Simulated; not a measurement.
# SrO: an energy map of one atom

This session takes SrO and sets out to map the energy of atom 1 (Sr) over a plane.

Method: DFT LDA, scalar-relativistic, plane waves, PAW.

**1. The structure to begin with**

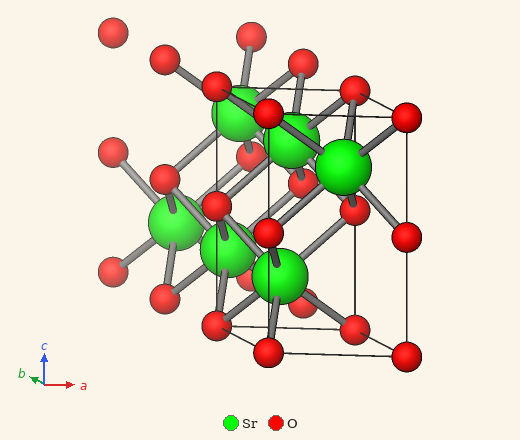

The starting structure, seen slightly off an axis (strontium green, oxygen red). 1×3×1 cells are drawn. Atoms on the faces are drawn again on the opposite ones.

As a file:

```
CELL_PARAMETERS angstrom
3.55329 0.00000 0.00000
-1.77664 3.07724 0.00000
0.00000 0.00000 6.21730
ATOMIC_POSITIONS crystal
Sr 0.33333 0.66667 0.25000
Sr 0.66667 0.33333 0.75000
O 0.00000 0.00000 0.00000
O 0.00000 0.00000 0.50000
```

The structure comes from the Materials Project (structure only).

**2. Probe: one point at the start**

Input file input.yaml:

```yaml
crystal:
  lattice:
    - [3.5532880902, 0.0, 0.0]
    - [-1.7766440451, 3.0772377531, 0.0]
    - [0.0, 0.0, 6.21730398]
  atoms:
    - { symbol: Sr, position: [0.33333333, 0.66666667, 0.25] }
    - { symbol: Sr, position: [0.66666667, 0.33333333, 0.75] }
    - { symbol: O, position: [0.0, 0.0, 0.0] }
    - { symbol: O, position: [0.0, 0.0, 0.5] }
basis:
  ecutwfc: 420
kpoints:
  mp_grid: { grid: [6, 6, 4] }
hamiltonian:
  xc: lda
scf:
  occupations: { method: gaussian, width: 0.1 }
output:
  forces: true
  stress: true
  eigenvalues: true
```

The program printed (excerpt; [...] marks lines left out):

```text
[...]
SCF converged after 6 iterations
Free energy (F): -8005.275293 eV
[...]
E sigma→0 (E₀):  -8005.275293 eV
Fermi energy:    9.503879 eV
[...]
--- Forces (eV/Å), atoms counted from 1 ---
  atom   1  Sr    -0.00000000    -0.00000000     0.00000000
  atom   2  Sr    -0.00000000     0.00000000     0.00000000
  atom   3  O      0.00000000    -0.00000000     0.00000000
  atom   4  O     -0.00000000     0.00000000    -0.00000000
[...]
--- Stress (GPa, compression-positive) ---
       -5.315405       0.000000       0.000000
        0.000000      -5.315405       0.000000
        0.000000       0.000000      -6.251115
  P = ⅓ Tr σ = -5.6273 GPa (-56.273 kbar)
--- Band table (eV; the first three rows and the last of 21) ---
  k-point 0: bands = ["-24.6342", "-24.5225", "-8.7870", "-7.1534", "-6.3176", "-6.3176", "-6.3002", "-6.2632", "-6.2632", "-4.7220", "5.2808", "7.0444", "7.0444", "7.2851", "7.2851", "8.0697", "10.9380", "12.9370", "13.1156", "14.2106"]
[...]
```

Run time: 1.4 s. Hardware: 1 thread of an x86-64 CPU, shared host; peak memory 0.36 GiB.

No relaxation comes first: the listed cell is the starting point.

**3. The reference: the undisturbed cell on the scan's mesh**

Input file input.yaml:

```yaml
crystal:
  lattice:
    - [3.5532880902, 0.0, 0.0]
    - [-1.7766440451, 3.0772377531, 0.0]
    - [0.0, 0.0, 6.21730398]
  atoms:
    - { symbol: Sr, position: [0.3333333333, 0.6666666667, 0.25] }
    - { symbol: Sr, position: [0.6666666667, 0.3333333333, 0.75] }
    - { symbol: O, position: [0.0, 0.0, 0.0] }
    - { symbol: O, position: [0.0, 0.0, 0.5] }
basis:
  ecutwfc: 420
kpoints:
  mp_grid: { grid: [9, 9, 4] }
hamiltonian:
  xc: lda
scf:
  occupations: { method: gaussian, width: 0.05 }
output:
  forces: true
  stress: true
  eigenvalues: true
```

The program printed (excerpt; [...] marks lines left out):

```text
Warning: RAYON_NUM_THREADS=1 ignored (pool sized by the plan → 1); use --threads N
[...]
Pseudopotentials: kind: paw
Pseudopotential: Sr, paw, valence charge 10, recommended cutoff 420 eV (normal), Sr.paw
Pseudopotential: O, paw, valence charge 6, recommended cutoff 420 eV (normal), O.paw
Functional definition: SPW92
[...]
Crystal: 4 atoms, lattice volume = 67.982 Å³
Basis set: ecut = 420 eV, 1299 PW (Γ)
Bands: 20, of which v1, the nominal top of the filled ones, is band 16 counted from 1 (15 counted from 0)
Symmetry: 24 space group operations
Space group: P63/mmc (ITA 194), of the structure as read, at distance tolerance 4.1e-5 Å
k-points: 36 of 324
[...]
SCF iter   1: F=—  HF=-8005.307267 eV  |F-HF|=—  |Δ(HF+E_count)|=         —  Δρ=1.45e-2  dr2=1.45e-1  ethr=1.77e-3  ⟨swp⟩=8.8  Hψ=4675  notcnv=0
[...]
SCF iter   6: F=-8005.275344 eV  HF=-8005.275344 eV  |F-HF|=6.76e-9  |Δ(HF+E_count)|=   8.05e-7  Δρ=1.18e-5  dr2=6.10e-8  ethr=3.13e-10  ⟨swp⟩=5.2  Hψ=3855  notcnv=0
[...]
SCF converged after 6 iterations
Free energy (F): -8005.275344 eV
[...]
E sigma→0 (E₀):  -8005.275344 eV
Fermi energy:    9.503879 eV
[...]
--- Forces (eV/Å), atoms counted from 1 ---
  atom   1  Sr     0.00000000    -0.00000000     0.00000000
  atom   2  Sr     0.00000000     0.00000000     0.00000000
  atom   3  O     -0.00000000    -0.00000000    -0.00000000
  atom   4  O     -0.00000000    -0.00000000     0.00000000
[...]
--- Stress (GPa, compression-positive) ---
       -5.313904       0.000000       0.000000
       -0.000000      -5.313904       0.000000
        0.000000       0.000000      -6.250335
  P = ⅓ Tr σ = -5.6260 GPa (-56.260 kbar)
--- Band table (eV; the first three rows and the last of 36) ---
  k-point 0: bands = ["-24.6342", "-24.5226", "-8.7870", "-7.1534", "-6.3176", "-6.3176", "-6.3002", "-6.2632", "-6.2632", "-4.7220", "5.2808", "7.0444", "7.0444", "7.2851", "7.2851", "8.0697", "10.9380", "12.9370", "13.1156", "14.2106"]
[...]
```

Wall time 2.5 s (1 thread of an x86-64 CPU, shared host); peak memory 0.38 GiB.

Reference values: F = -8005.2753 eV; pressure -5.63 GPa; largest force 0.000 eV/Å; gap on the mesh 2.87 eV.

**4. Setting up an energy map of one atom**

Atom 1 (Sr) is moved by p along (1.000, 0.000, 0.000) and q along (0.000, 1.000, 0.000) (Å), all else fixed; its images in the other cells move with it. Points alike by symmetry are run once.

**5. At p = -0.600, q = -0.600**

input.yaml, as its differences from that of step 3:

```diff
@@ -6,3 +6,3 @@
   atoms:
-    - { symbol: Sr, position: [0.3333333333, 0.6666666667, 0.25] }
+    - { symbol: Sr, position: [0.0669856189, 0.4716866072, 0.25] }
     - { symbol: Sr, position: [0.6666666667, 0.3333333333, 0.75] }
```

The program printed (excerpt; [...] marks lines left out):

```text
Warning: RAYON_NUM_THREADS=1 ignored (pool sized by the plan → 1); use --threads N
[...]
[... 4 set-up lines as earlier in the session ...]
[...]
Crystal: 4 atoms, lattice volume = 67.982 Å³
Basis set: ecut = 420 eV, 1299 PW (Γ)
Bands: 20, of which v1, the nominal top of the filled ones, is band 16 counted from 1 (15 counted from 0)
Symmetry: 2 space group operations
Space group: Pm (ITA 6), of the structure as read, at distance tolerance 4.1e-5 Å
k-points: 123 of 324 (time reversal used)
[...]
SCF iter   1: F=—  HF=-8004.518871 eV  |F-HF|=—  |Δ(HF+E_count)|=         —  Δρ=1.51e-2  dr2=1.61e-1  ethr=1.77e-3  ⟨swp⟩=9.2  Hψ=16435  notcnv=0
[...]
SCF iter   6: F=-8004.483451 eV  HF=-8004.483451 eV  |F-HF|=1.87e-8  |Δ(HF+E_count)|=   6.91e-7  Δρ=9.99e-6  dr2=6.06e-8  ethr=3.13e-10  ⟨swp⟩=5.0  Hψ=13859  notcnv=0
[...]
SCF converged after 6 iterations
Free energy (F): -8004.483451 eV
[...]
E sigma→0 (E₀):  -8004.483451 eV
Fermi energy:    9.138547 eV
[...]
--- Forces (eV/Å), atoms counted from 1 ---
  atom   1  Sr    -0.12696825     1.92860428     0.00000000
  atom   2  Sr    -0.35280311    -0.18051153     0.00000000
  atom   3  O      0.23987210    -0.87405641    -1.20974168
  atom   4  O      0.23987210    -0.87405641     1.20974168
[...]
--- Stress (GPa, compression-positive) ---
       -1.850025      -2.899054      -0.000000
       -2.899055       1.127528      -0.000000
       -0.000000      -0.000000       4.595280
  P = ⅓ Tr σ = 1.2909 GPa (12.909 kbar)
--- Band table (eV; the first three rows and the last of 123) ---
  k-point 0: bands = ["-24.6906", "-24.3349", "-9.1532", "-7.4588", "-6.4035", "-6.3622", "-6.2670", "-6.2364", "-5.7818", "-4.4130", "5.2931", "6.6828", "7.1594", "7.3682", "7.4194", "7.9778", "10.2993", "12.3312", "12.9801", "14.0216"]
[...]
```

It took 11 s on 1 thread of an x86-64 CPU, shared host; peak memory 0.48 GiB.

**6. Point p = -0.600, q = 0.000**

input.yaml, as its differences from that of step 5:

```diff
@@ -6,3 +6,3 @@
   atoms:
-    - { symbol: Sr, position: [0.0669856189, 0.4716866072, 0.25] }
+    - { symbol: Sr, position: [0.1644756486, 0.6666666667, 0.25] }
     - { symbol: Sr, position: [0.6666666667, 0.3333333333, 0.75] }
```

The program printed (excerpt; [...] marks lines left out):

```text
[...]
SCF converged after 6 iterations
Free energy (F): -8004.662607 eV
[...]
E sigma→0 (E₀):  -8004.662607 eV
Fermi energy:    9.251607 eV
[...]
--- Forces (eV/Å), atoms counted from 1 ---
  atom   1  Sr     2.13458455    -1.13384588     0.00000000
  atom   2  Sr    -0.24476031    -0.09153556     0.00000000
  atom   3  O     -0.94491017     0.61268565    -1.06898855
  atom   4  O     -0.94491017     0.61268565     1.06898855
[...]
--- Stress (GPa, compression-positive) ---
       -1.549499      -1.771321      -0.000000
       -1.771321      -0.376571      -0.000000
       -0.000000      -0.000000       2.445745
  P = ⅓ Tr σ = 0.1732 GPa (1.732 kbar)
--- Band table (eV; the first three rows and the last of 123) ---
  k-point 0: bands = ["-24.6627", "-24.3278", "-9.0868", "-7.5561", "-6.3959", "-6.3400", "-6.2881", "-6.1634", "-5.6978", "-4.4036", "5.3170", "6.8665", "6.9811", "7.2117", "7.4186", "7.9341", "10.5691", "12.3955", "13.1810", "14.2047"]
[...]
```

It took 12 s on 1 thread of an x86-64 CPU, shared host; peak memory 0.49 GiB.

**7. At p = -0.600, q = 0.600**

input.yaml, as its differences from that of step 6:

```diff
@@ -6,3 +6,3 @@
   atoms:
-    - { symbol: Sr, position: [0.1644756486, 0.6666666667, 0.25] }
+    - { symbol: Sr, position: [0.2619656783, 0.8616467261, 0.25] }
     - { symbol: Sr, position: [0.6666666667, 0.3333333333, 0.75] }
```

The program printed (excerpt; [...] marks lines left out):

```text
Warning: RAYON_NUM_THREADS=1 ignored (pool sized by the plan → 1); use --threads N
[...]
[... 4 set-up lines as earlier in the session ...]
[...]
Crystal: 4 atoms, lattice volume = 67.982 Å³
Basis set: ecut = 420 eV, 1299 PW (Γ)
Bands: 20, of which v1, the nominal top of the filled ones, is band 16 counted from 1 (15 counted from 0)
[... 2 set-up lines as earlier in the session ...]
k-points: 123 of 324 (time reversal used)
[...]
SCF iter   1: F=—  HF=-8003.450146 eV  |F-HF|=—  |Δ(HF+E_count)|=         —  Δρ=1.35e-2  dr2=1.30e-1  ethr=1.77e-3  ⟨swp⟩=8.9  Hψ=16317  notcnv=0
[...]
SCF iter   7: F=-8003.420628 eV  HF=-8003.420628 eV  |F-HF|=2.51e-10  |Δ(HF+E_count)|=   3.87e-8  Δρ=2.91e-6  dr2=5.51e-9  ethr=3.13e-10  ⟨swp⟩=7.0  Hψ=12296  notcnv=0
[...]
SCF converged after 7 iterations
Free energy (F): -8003.420628 eV
[...]
E sigma→0 (E₀):  -8003.420628 eV
Fermi energy:    9.062149 eV
[...]
--- Forces (eV/Å), atoms counted from 1 ---
  atom   1  Sr     5.63973680    -2.34096008     0.00000000
  atom   2  Sr    -0.06398809     0.20209520     0.00000000
  atom   3  O     -2.78789742     1.06944274    -3.48825549
  atom   4  O     -2.78789742     1.06944274     3.48825549
[...]
--- Stress (GPa, compression-positive) ---
       10.346448      -2.769283       0.000000
       -2.769284      -0.617414       0.000000
        0.000000       0.000000      19.959700
  P = ⅓ Tr σ = 9.8962 GPa (98.962 kbar)
--- Band table (eV; the first three rows and the last of 123) ---
  k-point 0: bands = ["-24.7684", "-23.9614", "-9.6622", "-8.0855", "-6.5015", "-6.4697", "-6.4392", "-5.8053", "-4.9555", "-3.6738", "5.4357", "6.8421", "6.9578", "7.0680", "7.1287", "7.6326", "10.3319", "12.2092", "13.7061", "14.5009"]
[...]
```

Wall time 13 s (1 thread of an x86-64 CPU, shared host); peak memory 0.48 GiB.

**8. At p = 0.000, q = -0.600**

input.yaml, as its differences from that of step 7:

```diff
@@ -6,3 +6,3 @@
   atoms:
-    - { symbol: Sr, position: [0.2619656783, 0.8616467261, 0.25] }
+    - { symbol: Sr, position: [0.2358433036, 0.4716866072, 0.25] }
     - { symbol: Sr, position: [0.6666666667, 0.3333333333, 0.75] }
```

The program printed (excerpt; [...] marks lines left out):

```text
Warning: RAYON_NUM_THREADS=1 ignored (pool sized by the plan → 1); use --threads N
[...]
[... 4 set-up lines as earlier in the session ...]
[...]
Crystal: 4 atoms, lattice volume = 67.982 Å³
Basis set: ecut = 420 eV, 1299 PW (Γ)
Bands: 20, of which v1, the nominal top of the filled ones, is band 16 counted from 1 (15 counted from 0)
Symmetry: 4 space group operations
Space group: Amm2 (ITA 38), of the structure as read, at distance tolerance 4.1e-5 Å
k-points: 75 of 324 (time reversal used)
[...]
SCF iter   1: F=—  HF=-8004.450435 eV  |F-HF|=—  |Δ(HF+E_count)|=         —  Δρ=1.42e-2  dr2=1.42e-1  ethr=1.77e-3  ⟨swp⟩=9.4  Hψ=10181  notcnv=0
[...]
SCF iter   6: F=-8004.418244 eV  HF=-8004.418244 eV  |F-HF|=2.88e-8  |Δ(HF+E_count)|=   3.34e-7  Δρ=1.24e-5  dr2=9.90e-8  ethr=3.13e-10  ⟨swp⟩=6.1  Hψ=9178  notcnv=0
[...]
SCF converged after 6 iterations
Free energy (F): -8004.418244 eV
[...]
E sigma→0 (E₀):  -8004.418244 eV
Fermi energy:    9.211261 eV
[...]
--- Forces (eV/Å), atoms counted from 1 ---
  atom   1  Sr     0.00000000     3.58799522     0.00000000
  atom   2  Sr    -0.00000000    -0.16422595     0.00000000
  atom   3  O     -0.00000000    -1.71186708    -1.61690081
  atom   4  O     -0.00000000    -1.71186708     1.61690081
[...]
--- Stress (GPa, compression-positive) ---
       -1.681595       0.000000      -0.000000
        0.000000       2.785428      -0.000000
       -0.000000      -0.000000       6.054430
  P = ⅓ Tr σ = 2.3861 GPa (23.861 kbar)
--- Band table (eV; the first three rows and the last of 75) ---
  k-point 0: bands = ["-24.6853", "-24.2183", "-9.2180", "-7.7734", "-6.4229", "-6.3635", "-6.3339", "-6.0447", "-5.4187", "-4.2127", "5.3637", "6.8699", "6.9955", "7.0878", "7.3316", "7.8266", "10.5970", "12.3301", "13.4082", "14.5120"]
[...]
```

It took 7.7 s on 1 thread of an x86-64 CPU, shared host; peak memory 0.43 GiB.

**9. p = 0.000, q = 0.600**

input.yaml, as its differences from that of step 8:

```diff
@@ -6,3 +6,3 @@
   atoms:
-    - { symbol: Sr, position: [0.2358433036, 0.4716866072, 0.25] }
+    - { symbol: Sr, position: [0.4308233631, 0.8616467261, 0.25] }
     - { symbol: Sr, position: [0.6666666667, 0.3333333333, 0.75] }
```

The program printed (excerpt; [...] marks lines left out):

```text
[...]
SCF converged after 6 iterations
Free energy (F): -8004.872296 eV
[...]
E sigma→0 (E₀):  -8004.872296 eV
Fermi energy:    9.290271 eV
[...]
--- Forces (eV/Å), atoms counted from 1 ---
  atom   1  Sr    -0.00000000    -1.01468110     0.00000000
  atom   2  Sr     0.00000000     0.33413631     0.00000000
  atom   3  O      0.00000000     0.34027510    -0.57345012
  atom   4  O      0.00000000     0.34027510     0.57345012
[...]
--- Stress (GPa, compression-positive) ---
       -1.485054       0.000000       0.000000
        0.000000      -3.606588       0.000000
        0.000000       0.000000      -0.750557
  P = ⅓ Tr σ = -1.9474 GPa (-19.474 kbar)
--- Band table (eV; the first three rows and the last of 75) ---
  k-point 0: bands = ["-24.6460", "-24.4395", "-8.9663", "-7.2465", "-6.3749", "-6.3223", "-6.2566", "-6.2456", "-6.1006", "-4.5779", "5.2793", "6.7590", "7.0921", "7.3366", "7.4996", "8.0371", "10.5434", "12.4711", "12.9521", "13.9242"]
[...]
```

Wall time 7.2 s (1 thread of an x86-64 CPU, shared host); peak memory 0.41 GiB.

**10. Point p = -0.600, q = -0.300**

input.yaml, as its differences from that of step 9:

```diff
@@ -6,3 +6,3 @@
   atoms:
-    - { symbol: Sr, position: [0.4308233631, 0.8616467261, 0.25] }
+    - { symbol: Sr, position: [0.1157306338, 0.5691766369, 0.25] }
     - { symbol: Sr, position: [0.6666666667, 0.3333333333, 0.75] }
```

The program printed (excerpt; [...] marks lines left out):

```text
[...]
SCF converged after 6 iterations
Free energy (F): -8004.796963 eV
[...]
E sigma→0 (E₀):  -8004.796963 eV
Fermi energy:    9.250475 eV
[...]
--- Forces (eV/Å), atoms counted from 1 ---
  atom   1  Sr     0.99331885     0.25588597     0.00000000
  atom   2  Sr    -0.31662057    -0.18185638     0.00000000
  atom   3  O     -0.33835338    -0.03701810    -0.67139193
  atom   4  O     -0.33835338    -0.03701810     0.67139193
[...]
--- Stress (GPa, compression-positive) ---
       -2.889137      -1.257598      -0.000000
       -1.257598      -1.389559      -0.000000
       -0.000000      -0.000000       0.242839
  P = ⅓ Tr σ = -1.3453 GPa (-13.453 kbar)
--- Band table (eV; the first three rows and the last of 123) ---
  k-point 0: bands = ["-24.6544", "-24.4270", "-8.9988", "-7.2494", "-6.3830", "-6.3311", "-6.2590", "-6.2518", "-6.0737", "-4.5582", "5.2776", "6.7119", "7.1290", "7.3737", "7.4932", "8.0369", "10.4641", "12.4258", "12.9229", "13.9135"]
[...]
```

Run time: 11 s. Hardware: 1 thread of an x86-64 CPU, shared host; peak memory 0.46 GiB.

**11. Point p = -0.600, q = 0.300**

input.yaml, as its differences from that of step 10:

```diff
@@ -6,3 +6,3 @@
   atoms:
-    - { symbol: Sr, position: [0.1157306338, 0.5691766369, 0.25] }
+    - { symbol: Sr, position: [0.2132206635, 0.7641566964, 0.25] }
     - { symbol: Sr, position: [0.6666666667, 0.3333333333, 0.75] }
```

The program printed (excerpt; [...] marks lines left out):

```text
[...]
SCF converged after 7 iterations
Free energy (F): -8004.142428 eV
[...]
E sigma→0 (E₀):  -8004.142428 eV
Fermi energy:    9.142134 eV
[...]
--- Forces (eV/Å), atoms counted from 1 ---
  atom   1  Sr     3.76236697    -2.23786739     0.00000000
  atom   2  Sr    -0.15792949     0.05846885     0.00000000
  atom   3  O     -1.80222350     1.08970176    -2.14455946
  atom   4  O     -1.80222350     1.08970176     2.14455946
[...]
--- Stress (GPa, compression-positive) ---
        3.185652      -2.945635       0.000000
       -2.945635       0.710504       0.000000
        0.000000       0.000000       9.941204
  P = ⅓ Tr σ = 4.6125 GPa (46.125 kbar)
--- Band table (eV; the first three rows and the last of 123) ---
  k-point 0: bands = ["-24.7104", "-24.1332", "-9.3466", "-7.8877", "-6.4475", "-6.3867", "-6.3717", "-5.9666", "-5.2556", "-4.0490", "5.3891", "6.8464", "7.0208", "7.0462", "7.2713", "7.7582", "10.5261", "12.2736", "13.5167", "14.5291"]
[...]
```

Run time: 12 s. Hardware: 1 thread of an x86-64 CPU, shared host; peak memory 0.48 GiB.

**12. At p = -0.300, q = -0.600**

input.yaml, as its differences from that of step 11:

```diff
@@ -6,3 +6,3 @@
   atoms:
-    - { symbol: Sr, position: [0.2132206635, 0.7641566964, 0.25] }
+    - { symbol: Sr, position: [0.1514144613, 0.4716866072, 0.25] }
     - { symbol: Sr, position: [0.6666666667, 0.3333333333, 0.75] }
```

The program printed (excerpt; [...] marks lines left out):

```text
Warning: RAYON_NUM_THREADS=1 ignored (pool sized by the plan → 1); use --threads N
[...]
[... 4 set-up lines as earlier in the session ...]
[...]
Crystal: 4 atoms, lattice volume = 67.982 Å³
Basis set: ecut = 420 eV, 1299 PW (Γ)
Bands: 20, of which v1, the nominal top of the filled ones, is band 16 counted from 1 (15 counted from 0)
[... 2 set-up lines as earlier in the session ...]
k-points: 123 of 324 (time reversal used)
[...]
SCF iter   1: F=—  HF=-8004.474023 eV  |F-HF|=—  |Δ(HF+E_count)|=         —  Δρ=1.45e-2  dr2=1.47e-1  ethr=1.77e-3  ⟨swp⟩=9.3  Hψ=16555  notcnv=0
[...]
SCF iter   6: F=-8004.441122 eV  HF=-8004.441122 eV  |F-HF|=2.67e-8  |Δ(HF+E_count)|=   5.03e-7  Δρ=1.14e-5  dr2=8.20e-8  ethr=3.13e-10  ⟨swp⟩=5.9  Hψ=14536  notcnv=0
[...]
SCF converged after 6 iterations
Free energy (F): -8004.441122 eV
[...]
E sigma→0 (E₀):  -8004.441122 eV
Fermi energy:    9.187044 eV
[...]
--- Forces (eV/Å), atoms counted from 1 ---
  atom   1  Sr    -0.13397555     3.11454943     0.00000000
  atom   2  Sr    -0.20320157    -0.16780296     0.00000000
  atom   3  O      0.16859290    -1.47336369    -1.49466782
  atom   4  O      0.16859290    -1.47336369     1.49466782
[...]
--- Stress (GPa, compression-positive) ---
       -1.639778      -2.015344      -0.000000
       -2.015344       2.315447      -0.000000
       -0.000000      -0.000000       5.599021
  P = ⅓ Tr σ = 2.0916 GPa (20.916 kbar)
--- Band table (eV; the first three rows and the last of 123) ---
  k-point 0: bands = ["-24.6845", "-24.2492", "-9.1949", "-7.6858", "-6.4159", "-6.3608", "-6.3131", "-6.1004", "-5.5199", "-4.2687", "5.3363", "6.8783", "6.9621", "7.1793", "7.3654", "7.8752", "10.4989", "12.3330", "13.2752", "14.2776"]
[...]
```

Run time: 11 s. Hardware: 1 thread of an x86-64 CPU, shared host; peak memory 0.49 GiB.

**13. Results of the scan**

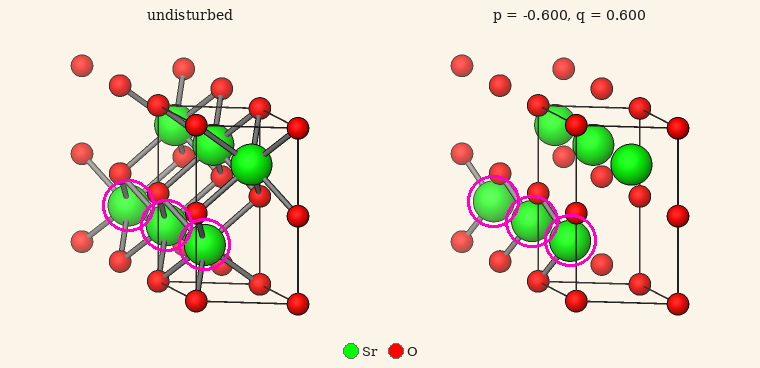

The undisturbed cell and the costliest point of the scan, at one scale, with neighbouring cells. Atom 1 and its images are ringed.

Energy above the undisturbed cell in eV/cell; points alike by symmetry are filled in, and a dash was not computed:

```csv
p \ q,-0.600,-0.300,0.000,0.300,0.600
-0.600,0.792,0.478,0.613,1.133,1.855
-0.300,0.834,–,–,–,–
0.000,0.857,–,0.000,–,0.403
0.300,0.834,–,–,–,–
0.600,0.792,0.478,0.613,1.133,1.855
```

Pressure in GPa:

| p \ q | -0.600 | -0.300 | 0.000 | 0.300 | 0.600 |
| --- | --- | --- | --- | --- | --- |
| -0.600 | 1.3 | -1.3 | 0.2 | 4.6 | 9.9 |
| -0.300 | 2.1 | – | – | – | – |
| 0.000 | 2.4 | – | -5.6 | – | -1.9 |
| 0.300 | 2.1 | – | – | – | – |
| 0.600 | 1.3 | -1.3 | 0.2 | 4.6 | 9.9 |

Gap on the mesh in eV:

| p \ q | -0.600 | -0.300 | 0.000 | 0.300 | 0.600 |
| --- | --- | --- | --- | --- | --- |
| -0.600 | 2.32 | 2.43 | 2.64 | 2.77 | 2.54 |
| -0.300 | 2.62 | – | – | – | – |
| 0.000 | 2.77 | – | 2.87 | – | 2.51 |
| 0.300 | 2.62 | – | – | – | – |
| 0.600 | 2.32 | 2.43 | 2.64 | 2.77 | 2.54 |

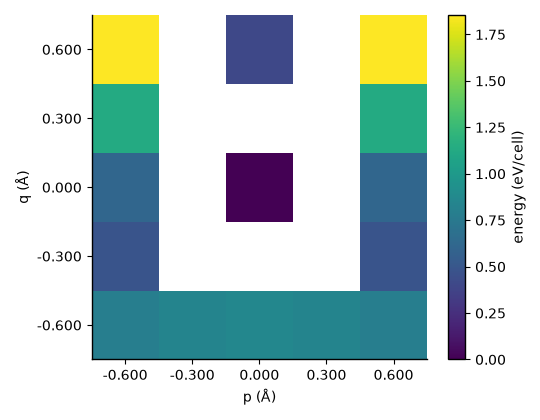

The energy map; blank cells were not computed.

**14. What came out**

| quantity | value |
| --- | --- |
| highest point | 1.855 eV/cell at (p, q) = (-0.600, 0.600) |
| lowest point away from the origin | 0.403 eV/cell at (0.000, 0.600) |

In words: No computed point lies below the origin. The gap on the mesh runs from 2.32 to 2.87 eV over the map.
